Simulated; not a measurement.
# X-ray emission from the valence band of 1T-MoS₂ trilayer

1T-MoS₂ trilayer, a = 3.171 Å in the plane. Calculated with the PBEsol functional (a plane-wave cutoff of 420 eV and 12 × 12 × 1 k-points). Each emission line was made from the density of states around the emitting atom, broadened by 0.2 eV (Gaussian, full width), by the core hole's lifetime and by 0.08 eV more for each eV of depth, for the lifetime of the hole that is left in the band, without transition matrix elements; energies count from the Fermi level, not from the core level.

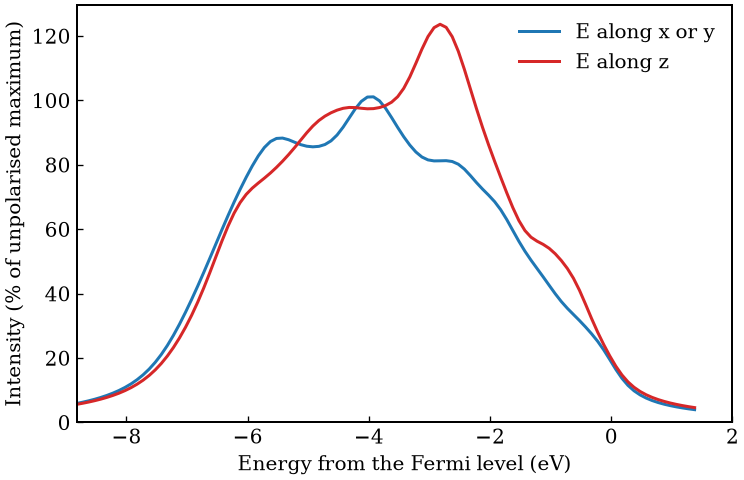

Peaks of over 60 % of a curve's maximum lie at −5.4, −3.9 and −2.7 eV with E along x or y; −4.3 and −2.8 eV with E along z. The S K-beta line shows p states of S, and light polarised along an axis picks the p orbitals that point along it. The difference between the curves is the anisotropy of these orbitals in the crystal.

This form is metastable: the sheets' stable form is the 1H one, and the 1T form distorts in a doubled cell.

Measured cost: 8.2 s on 8 threads of Arm Neoverse V1, shared host (SCF, states at listed k-points, fields at the nuclei and DOS, PBEsol, MoS2, 9 atoms, k-mesh 12×12×1, cutoff 420 eV).
